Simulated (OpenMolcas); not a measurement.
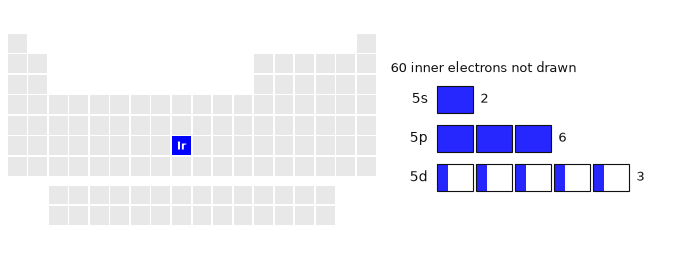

**Figure 1.** Left, the place of iridium in the periodic table; right, the outer shells of the leading configuration of the lowest level: a box for each of the 2l + 1 orbitals, shaded by the share of the shell that is filled, with the electron count at the right.

# Multiconfigurational calculation for Ir⁶⁺

System: Ir⁶⁺.
Method: state-averaged MS-CASPT2, IPEA shift 0.25, imaginary shift 0.1 hartree, active space 3 electrons in the shell 5d, basis ANO-RCC-VTZP, DKH2 scalar Hamiltonian, spin-orbit coupling by RASSI with atomic mean-field integrals (OpenMolcas).

## Input
```
&GATEWAY
Coord
1

Ir 0.0 0.0 0.0
Basis=ANO-RCC-VTZP
Group=XYZ
NoMove
AngMom=0.0 0.0 0.0
AMFI
&SEWARD
&RASSCF
FileOrb=start.orb
Symmetry=1
Spin=4
nActEl=3 0 0
Inactive=15 19
Ras2=5 0
CIRoot=10 10 1
SDav=10
CIMx=300
Iter=120 100
PrWF=0.3
OrbListing=Nothing
MaxOrb=0
Atom
>>> COPY $Project.JobIph JOB001
&RASSCF
FileOrb=start.orb
Symmetry=1
Spin=2
nActEl=3 0 0
Inactive=15 19
Ras2=5 0
CIRoot=40 40 1
SDav=40
CIMx=300
Iter=120 100
PrWF=0.3
OrbListing=Nothing
MaxOrb=0
Atom
>>> COPY $Project.JobIph JOB002
&RASSI
NrOfJobIphs=2 10 40
1 2 3 4 5 6 7 8 9 10
1 2 3 4 5 6 7 8 9 10 11 12 13 14 15 16 17 18 19 20 21 22 23 24 25 26 27
28 29 30 31 32 33 34 35 36 37 38 39 40
IphNames
JOB001
JOB002
EJob
SpinOrbit
DIPRint=1.0
SOCoupling=1000.0
Subsets=2
MEES
Property=10
'ANGMOM' 1 'ANGMOM' 2 'ANGMOM' 3 'MLTPL  1' 1 'MLTPL  1' 2 'MLTPL  1' 3
'AMFI' 1 'AMFI' 2 'AMFI' 3 'MLTPL  2' 6
SOProperty=3
'ANGMOM' 1 'ANGMOM' 2 'ANGMOM' 3
>>> COPY JOB001 $Project.JobIph
&CASPT2
Multistate=10 1 2 3 4 5 6 7 8 9 10
Frozen=15 19
IPEA=0.25
Imaginary=0.1
MaxIter=60
WThr=0.0 0.3 0.05
PrWF=0.5
NoMix
>>> COPY JOB002 $Project.JobIph
&CASPT2
Multistate=40 1 2 3 4 5 6 7 8 9 10 11 12 13 14 15 16 17 18 19 20 21 22
23 24 25 26 27 28 29 30 31 32 33 34 35 36 37 38 39 40
Frozen=15 19
IPEA=0.25
Imaginary=0.1
MaxIter=60
WThr=0.0 0.3 0.05
PrWF=0.5
NoMix
```

The file start.orb holds starting orbitals from an earlier step. A driver script formed the levels outside the program, from RASSI's spin-orbit matrix and the CASPT2 energies (for multi-state variants, the effective Hamiltonian), averaged over the components of each term or state. The log and the time are those of the CASPT2 step.

## Output (extracts)
```
--- CASPT2 ---
Orbital specifications:
      -----------------------

      Symmetry species                           1   2
                                                ag  au
      Frozen orbitals                           15  19
      Inactive orbitals                          0   0
      Active orbitals                            5   0
      Secondary orbitals                        22  23
      Deleted orbitals                           0   0
      Number of basis functions                 42  42
Type of calculation                        MS-CASPT2
      Fock operator                              state-specific
      IPEA shift                                 0.25
      Real shift                                 0.00
      Imaginary shift                            0.10
      The input orbitals will be transformed to quasi-canonical
Reference energy:      -17802.5042510598
      E2 (Non-variational):      -0.0145540041
      Shift correction:          -0.0000065768
      E2 (Variational):          -0.0145605809
      Total energy:          -17802.5188116406
      Residual norm:              0.0000001699
      Reference weight:           0.99705
      Contributions to the CASPT2 correlation energy
      Active & Virtual Only:         -0.0145540041
      One Inactive Excited:           0.0000000000
      Two Inactive Excited:           0.0000000000
Reference energy:      -17802.5042510598
      E2 (Non-variational):      -0.0146714975
      Shift correction:          -0.0000067655
      E2 (Variational):          -0.0146782630
      Total energy:          -17802.5189293228
      Residual norm:              0.0000001753
      Reference weight:           0.99700
      Contributions to the CASPT2 correlation energy
      Active & Virtual Only:         -0.0146714975
      One Inactive Excited:           0.0000000000
      Two Inactive Excited:           0.0000000000
::    CASPT2 Root  1     Total energy: -17802.51881164
::    CASPT2 Root  2     Total energy: -17802.51892932
::    CASPT2 Root  3     Total energy: -17802.51910619
::    CASPT2 Root  4     Total energy: -17802.51872754
::    CASPT2 Root  5     Total energy: -17802.51870169
::    CASPT2 Root  6     Total energy: -17802.51901443
::    CASPT2 Root  7     Total energy: -17802.51880972
::    CASPT2 Root  8     Total energy: -17802.45961931
::    CASPT2 Root  9     Total energy: -17802.45961932
::    CASPT2 Root 10     Total energy: -17802.45961931
::    MS-CASPT2 Root  1     Total energy: -17802.51911032
::    MS-CASPT2 Root  2     Total energy: -17802.51902712
::    MS-CASPT2 Root  3     Total energy: -17802.51894297
::    MS-CASPT2 Root  4     Total energy: -17802.51885100
::    MS-CASPT2 Root  5     Total energy: -17802.51879919
::    MS-CASPT2 Root  6     Total energy: -17802.51871254
::    MS-CASPT2 Root  7     Total energy: -17802.51865766
::    MS-CASPT2 Root  8     Total energy: -17802.45961929
::    MS-CASPT2 Root  9     Total energy: -17802.45961927
::    MS-CASPT2 Root 10     Total energy: -17802.45961912
--- CASPT2 ---
Orbital specifications:
      -----------------------

      Symmetry species                           1   2
                                                ag  au
      Frozen orbitals                           15  19
      Inactive orbitals                          0   0
      Active orbitals                            5   0
      Secondary orbitals                        22  23
      Deleted orbitals                           0   0
      Number of basis functions                 42  42
Type of calculation                        MS-CASPT2
      Fock operator                              state-specific
      IPEA shift                                 0.25
      Real shift                                 0.00
      Imaginary shift                            0.10
      The input orbitals will be transformed to quasi-canonical
Reference energy:      -17802.4312213296
      E2 (Non-variational):      -0.0218202994
      Shift correction:          -0.0000285801
      E2 (Variational):          -0.0218488795
      Total energy:          -17802.4530702091
      Residual norm:              0.0000003829
      Reference weight:           0.99408
      Contributions to the CASPT2 correlation energy
      Active & Virtual Only:         -0.0218202994
      One Inactive Excited:           0.0000000000
      Two Inactive Excited:           0.0000000000
Reference energy:      -17802.4312213296
      E2 (Non-variational):      -0.0217079532
      Shift correction:          -0.0000237739
      E2 (Variational):          -0.0217317271
      Total energy:          -17802.4529530567
      Residual norm:              0.0000003449
      Reference weight:           0.99433
      Contributions to the CASPT2 correlation energy
      Active & Virtual Only:         -0.0217079532
      One Inactive Excited:           0.0000000000
      Two Inactive Excited:           0.0000000000
::    CASPT2 Root  1     Total energy: -17802.45307021
::    CASPT2 Root  2     Total energy: -17802.45295306
::    CASPT2 Root  3     Total energy: -17802.45300158
::    CASPT2 Root  4     Total energy: -17802.45302203
::    CASPT2 Root  5     Total energy: -17802.45298600
::    CASPT2 Root  6     Total energy: -17802.45299808
::    CASPT2 Root  7     Total energy: -17802.45294619
::    CASPT2 Root  8     Total energy: -17802.45296516
::    CASPT2 Root  9     Total energy: -17802.45300914
::    CASPT2 Root 10     Total energy: -17802.43009580
::    CASPT2 Root 11     Total energy: -17802.42965870
::    CASPT2 Root 12     Total energy: -17802.43056903
::    CASPT2 Root 13     Total energy: -17802.43787099
::    CASPT2 Root 14     Total energy: -17802.43200339
::    CASPT2 Root 15     Total energy: -17802.43149539
::    CASPT2 Root 16     Total energy: -17802.43630139
::    CASPT2 Root 17     Total energy: -17802.43350302
::    CASPT2 Root 18     Total energy: -17802.43461275
::    CASPT2 Root 19     Total energy: -17802.42997971
::    CASPT2 Root 20     Total energy: -17802.43091847
::    CASPT2 Root 21     Total energy: -17802.43704370
::    CASPT2 Root 22     Total energy: -17802.42974957
::    CASPT2 Root 23     Total energy: -17802.42947809
::    CASPT2 Root 24     Total energy: -17802.42917564
::    CASPT2 Root 25     Total energy: -17802.42916926
::    CASPT2 Root 26     Total energy: -17802.42916631
::    CASPT2 Root 27     Total energy: -17802.42921125
::    CASPT2 Root 28     Total energy: -17802.42923461
::    CASPT2 Root 29     Total energy: -17802.37424712
::    CASPT2 Root 30     Total energy: -17802.37444517
```

## Spin-orbit levels, grouped by J and assigned

```tsv
Configuration	Level	E (cm⁻¹)	LS purity (%)	Landé g
5d³	⁴F₃/₂	0	78	0.509
5d³	⁴F₅/₂	8,467	94	1.039
5d³	⁴F₇/₂	14,750	82	1.183
5d³	J = 3/2 (even, mixed)	17,240	44	1.353
5d³	J = 9/2 (even, mixed)	18,520	52	1.200
5d³	⁴P₁/₂	20,350	65	1.976
5d³	²G₇/₂	28,520	79	0.958
5d³	²H₉/₂	30,110	56	1.081
5d³	⁴P₅/₂	30,350	87	1.540
5d³	J = 3/2 (even, mixed)	34,190	44	1.197
5d³	²P₁/₂	35,360	65	1.360
5d³	²H₁₁/₂	39,810	100	1.091
5d³	²D₅/₂	42,170	85	1.212
5d³	²G₉/₂	46,100	57	1.074
5d³	²F₅/₂	47,760	81	0.933
5d³	²P₃/₂	48,990	56	1.196
5d³	²F₇/₂	49,220	94	1.130
5d³	²D₃/₂	70,850	94	0.812
5d³	²D₅/₂	71,960	78	1.163
```

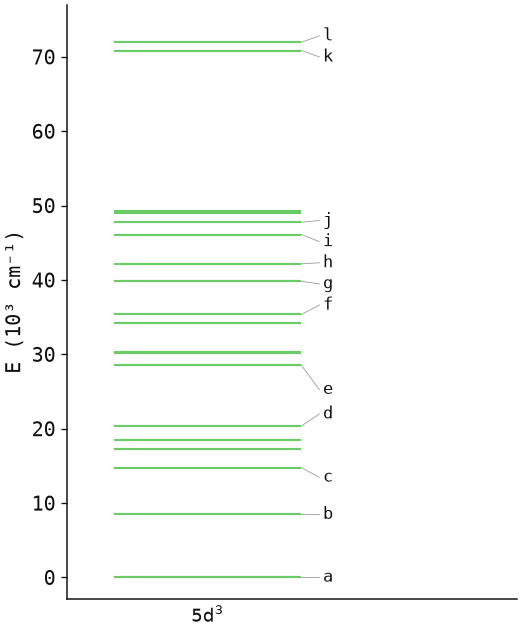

**Figure 2.** The lowest computed levels of Ir⁶⁺, 12 of them lettered. a: 5d³ ⁴F₃/₂ at 0; b: 5d³ ⁴F₅/₂ at 8,470 cm⁻¹; c: 5d³ ⁴F₇/₂ at 14,800 cm⁻¹; d: 5d³ ⁴P₁/₂ at 20,400 cm⁻¹; e: 5d³ ²G₇/₂ at 28,500 cm⁻¹; f: 5d³ ²P₁/₂ at 35,400 cm⁻¹; g: 5d³ ²H₁₁/₂ at 39,800 cm⁻¹; h: 5d³ ²D₅/₂ at 42,200 cm⁻¹; i: 5d³ ²G₉/₂ at 46,100 cm⁻¹; j: 5d³ ²F₅/₂ at 47,800 cm⁻¹; k: 5d³ ²D₃/₂ at 70,900 cm⁻¹; l: 5d³ ²D₅/₂ at 72,000 cm⁻¹.

## Summary

- outcome: converged
- lowest level: 5d³ ⁴F₃/₂
- first excited level: 5d³ ⁴F₅/₂, 8,467 cm⁻¹
- energy of the lowest spin-free term: −17802.51887 hartree
- energy of the lowest spin-orbit level: −17802.59786 hartree
- CASPT2 correlation energy: −0.0146 hartree
- largest spread among components of a term: 127.1 cm⁻¹
- lowest reference weight: 0.990
- hardware: 1 CPU thread, shared host
- wall time: 12 s

## Notes

The components of ²P, which symmetry makes degenerate, are split by 127 cm⁻¹ in CASPT2, and those of 4 more by over 50 cm⁻¹. This is an artefact; the levels of such states rest on averages and are uncertain by about as much. Limits: only configurations of the active space are included.
